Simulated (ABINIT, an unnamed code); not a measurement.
# A GW chain in ABINIT: BaO (Fm-3m), part 3 of 3

Aim: the G0W0 gap of BaO (Fm-3m) on PBE, step by step.

ABINIT 10.8.3; PBE and many-body steps on it, plane waves. Known limits of the many-body steps: not at the basis limit; no spin-orbit coupling.

So far. Step 4 (Empty states on the mesh, 6×6×6 mesh, 556 bands): On this mesh the gap is 1.938 eV. Step 5 (Screening, 6×6×6 mesh, 548 bands, screening to 381 eV): Local fields lower ε∞ by 11 %.

The database entry behind the starting cell differs from later determinations by our own check (about 0.7 % short), so it need not match the best structure at ambient conditions.

## (6) Self-energy, 6×6×6 mesh, 548 bands, screening to 381 eV

The self-energy is evaluated for the states that the input lists, and the levels follow from it, in one-shot runs by the linearised quasiparticle equation.

This step: G0W0 on PBE, plane waves, norm-conserving pseudopotentials.

The input, run.abi:

```
acell 3*1.0 Angstrom
rprim 
  -0.000000000000 2.750000000000 2.750000000000
  2.750000000000 -0.000000000000 2.750000000000
  2.750000000000 2.750000000000 -0.000000000000
ntypat 2
znucl 56 8
natom 2
typat 1 2
xred 
  0.000000000000 0.000000000000 0.000000000000
  0.500000000000 0.500000000000 0.500000000000
pp_dirpath "pseudos"
pseudos "Ba.upf, O.upf"
ecut 36
ngkpt 6 6 6
nshiftk 1
shiftk 0 0 0
kptopt 1
chksymbreak 0
istwfk *1
occopt 1
irdwfk 1
optdriver 4
nband 548
gwcalctyp 0
ecutsigx 36
symsigma 1
nkptgw 2
kptgw 
  0.5000000000 0.5000000000 0.0000000000
  0.0000000000 0.0000000000 0.0000000000
bdgw 
  6 10
  6 12
ecuteps 14
irdscr 1
ppmodel 1
indata_prefix "in"
outdata_prefix "out"
tmpdata_prefix "tmp"
```

Run with:

```console
$ OMP_NUM_THREADS=1 mpirun -n 8 abinit run.abi > log
```

Numbers of over 12 decimals in the logs are rounded to 6 here.

The program printed:

```text
.Version 10.8.3 of ABINIT. v10.8.2 released Aug 2026.

 Symmetries : space group Fm -3 m (#225); Bravais cF (face-center cubic)
[... echo of the input left out ...]
== DATASET  1 ==================================================================
-   mpi_nproc: 8, omp_nthreads: 1 (-1 if OMP is not activated)

--- !DatasetInfo
iteration_state: {dtset: 1, }
dimensions: {natom: 2, nkpt: 16, mband: 548, nsppol: 1, nspinor: 1, nspden: 1, mpw: 2914, }
cutoff_energies: {ecut:  36.0, pawecutdg:  -1.0, }
electrons: {nelect:   1.60000000E+01, charge:   0.00000000E+00, occopt:   1.00000000E+00, tsmear:   1.00000000E-02, }

 SIGMA: Calculation of the GW corrections

 Based on a program developped by R.W. Godby, V. Olevano, G. Onida, and L. Reining.
 Incorporated in ABINIT by V. Olevano, G.-M. Rignanese, and M. Torrent.
.Using double precision arithmetic ; gwpc =  8

[... cell and pseudopotentials left out ...]
--------------------------------------------------------------------------------

 ==== K-mesh for the wavefunctions ====
 Number of points in the irreducible wedge :    16
[... list of points left out ...]
 Together with 48 symmetry operations and time-reversal symmetry
 yields   216 points in the full Brillouin Zone.

 ==== Q-mesh for screening function ====
 Number of points in the irreducible wedge :    16
[... list of points left out ...]
 Together with 48 symmetry operations and time-reversal symmetry
 yields   216 points in the full Brillouin Zone.

 vcoul_init : cutoff-mode = AUXILIARY_FUNCTION
 q-points for optical limit:   1
     1)      0.000010    0.000020    0.000030
 setmesh: FFT mesh size selected  =    40x   40x   40
          total number of points  =        64000

 Number of electrons calculated from density =   16.0000; Expected =   16.0000
 average of density, n =  0.057003
 r_s =    1.6119
 omega_plasma =   23.0305 [eV]

 === KS Band Gaps ===
  >>>> For spin  1
   Minimum direct gap =   1.9384 [eV], located at k-point      :   0.5000  0.5000  0.0000
   Fundamental gap    =   1.9384 [eV], Top of valence bands at :   0.5000  0.5000  0.0000
                                       Bottom of conduction at :   0.5000  0.5000  0.0000
 SIGMA fundamental parameters:
 PLASMON POLE MODEL  1
 number of plane-waves for SigmaX                 2891
 number of plane-waves for SigmaC and W            725
 number of plane-waves for wavefunctions          2891
 number of bands                                   548
 number of independent spin polarizations            1
 number of spinorial components                      1
 number of k-points in IBZ                          16
 number of q-points in IBZ                          16
 number of symmetry operations                      48
 number of k-points in BZ                          216
 number of q-points in BZ                          216
 number of frequencies for dSigma/dE                 9
 frequency step for dSigma/dE [eV]                0.25
 number of omega for Sigma on real axis              0
 max omega for Sigma on real axis  [eV]           0.00
 zcut for avoiding poles [eV]                     0.10

 EPSILON^-1 parameters (SCR file):
 dimension of the eps^-1 matrix on file            725
 dimension of the eps^-1 matrix used               725
 number of plane-waves for wavefunctions          2891
 number of bands                                   548
 number of q-points in IBZ                          16
 number of frequencies                               2
 number of real frequencies                          1
 number of imag frequencies                          1

 matrix elements of self-energy operator (all in [eV])

 Perturbative Calculation

--- !SelfEnergy_ee
iteration_state: {dtset: 1, }
kpoint     : [   0.500,    0.500,    0.000, ]
spin       : 1
KS_gap     :    1.938
QP_gap     :    3.119
Delta_QP_KS:    1.180
data: !SigmaeeData |
     Band     E0 <VxcDFT>   SigX SigC(E0)      Z dSigC/dE  Sig(E)    E-E0       E
        6   5.561 -18.624 -23.592   3.803   0.759  -0.318 -19.508  -0.884   4.677
        7   5.561 -18.624 -23.592   3.803   0.759  -0.318 -19.508  -0.884   4.677
        8   5.775 -18.633 -23.439   3.624   0.764  -0.310 -19.536  -0.902   4.872
        9   7.713  -8.673  -4.540  -3.804   0.846  -0.182  -8.395   0.278   7.991
       10  11.860 -11.623  -6.729  -4.188   0.833  -0.201 -11.036   0.587  12.447

--- !SelfEnergy_ee
iteration_state: {dtset: 1, }
kpoint     : [   0.000,    0.000,    0.000, ]
spin       : 1
KS_gap     :    4.097
QP_gap     :    5.229
Delta_QP_KS:    1.132
data: !SigmaeeData |
     Band     E0 <VxcDFT>   SigX SigC(E0)      Z dSigC/dE  Sig(E)    E-E0       E
        6   5.336 -18.452 -23.582   3.948   0.755  -0.324 -19.345  -0.893   4.443
        7   5.336 -18.452 -23.582   3.948   0.755  -0.324 -19.345  -0.893   4.443
        8   5.336 -18.452 -23.582   3.948   0.755  -0.324 -19.345  -0.893   4.443
        9   9.432  -9.183  -5.000  -3.899   0.841  -0.189  -8.944   0.239   9.671
       10  10.476  -9.827  -4.987  -4.205   0.840  -0.190  -9.294   0.533  11.008
       11  10.476  -9.827  -4.987  -4.205   0.840  -0.190  -9.294   0.533  11.008
       12  10.476  -9.827  -4.987  -4.205   0.840  -0.190  -9.294   0.533  11.008

== END DATASET(S) ==============================================================
================================================================================

 -outvars: echo values of variables after computation  --------
           etotal      0.0000000000E+00
            nband         548
             nkpt          16
          spgroup         225
 [... the other variables as echoed above ...]

 Calculation completed.
```

Hardware: 8 MPI ranks of Intel Xeon Platinum 8488C (Sapphire Rapids), shared host.

Numbers from this step:

- G0W0 gap on the points computed: 3.119 eV
- starting gap on the mesh: 1.938 eV
- k of the valence top: 0.5, 0.5, 0
- k of the conduction bottom: 0.5, 0.5, 0
- Z at the valence top: 0.764
- Z at the conduction bottom: 0.846
- least direct G0W0 gap on the computed points: 3.119 eV

The gap on the mesh goes from 1.94 eV to 3.12 eV, a correction of +1.18 eV.

Limits: finite bands, cutoff and mesh; no spin-orbit coupling. v1 is the top filled band, c1 the lowest empty one. Levels before and after the correction, in eV, zero at the valence-band top of each column:

|  | conduction bottom | valence top |
| --- | --- | --- |
| Kohn-Sham | 1.94 | 0.00 |
| G0W0 | 3.12 | 0.00 |

|  | level | energy (eV) |
| --- | --- | --- |
| Kohn-Sham | (0.5 0.5 0) v3-v2 | -0.213 |
| Kohn-Sham | (0.5 0.5 0) v1 | 0.000 |
| Kohn-Sham | (0.5 0.5 0) c1 | 1.938 |
| Kohn-Sham | (0.5 0.5 0) c2 | 6.085 |
| G0W0 | (0.5 0.5 0) v3-v2 | -0.195 |
| G0W0 | (0.5 0.5 0) v1 | 0.000 |
| G0W0 | (0.5 0.5 0) c1 | 3.119 |
| G0W0 | (0.5 0.5 0) c2 | 7.575 |

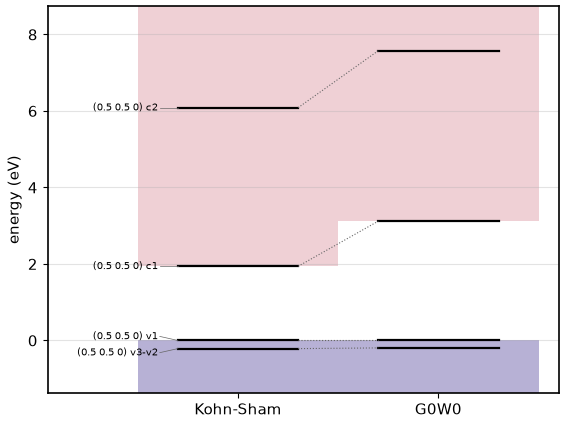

Levels before and after the correction. Shaded: valence and conduction bands.

## (8) Outcome

```yaml
pbe_gap: 1.94 eV, direct
g0w0_gap_on_the_mesh: 3.12 eV
gw_settings: 6×6×6 mesh, 548 bands, screening to 381 eV, Godby-Needs plasmon pole
known_limits: not at the basis limit; no spin-orbit coupling
```

G0W0 moves the gap on the mesh from 1.94 eV to 3.12 eV (+1.18 eV), with Z of 0.76 and 0.85 at the edges. Local fields lower the RPA ε∞ on this mesh from 4.49 to 4.01. Only 2 of the mesh's irreducible points were corrected, so a valley elsewhere could overtake. The dearest step here is «screening». Bands and cutoff are finite, so the gap is not at the basis limit. The miss can reach some tenths of an eV and take either sign; the mesh is an error of its own. In the G0W0 run levels were corrected at 2 k points alone, so a gap called «on the mesh» is the least over those, and an edge elsewhere would be missed. The many-body steps are scalar-relativistic: spin-orbit coupling is not in them.

[Paths, hosts, dates, memory and timing lines, banners, echoed tables and standing remarks are left out of the program output.]

[Logs are printed without paths, hosts, clocks, repeated set-up lines and the standing remarks that a program may print on its own settings, such as how far it seeks lower states.]

[Runs of the session that timed out or met a known fault of the program may be left out.]

[Hosts, paths, dates, database ids (printed as entryN), source tags and the programs' standing remarks are cut or masked in the printed files.]

[G0W0 gaps are taken among the corrected bands and points alone; a level outside them can change the order at an edge.]

[Where the unnamed code stands beside ABINIT at settings called matched, ABINIT's density can come from a denser mesh and the files from another edition; pairs whose starting gaps differed by over 0.03 eV were left out, so agreement reads better than it is.]
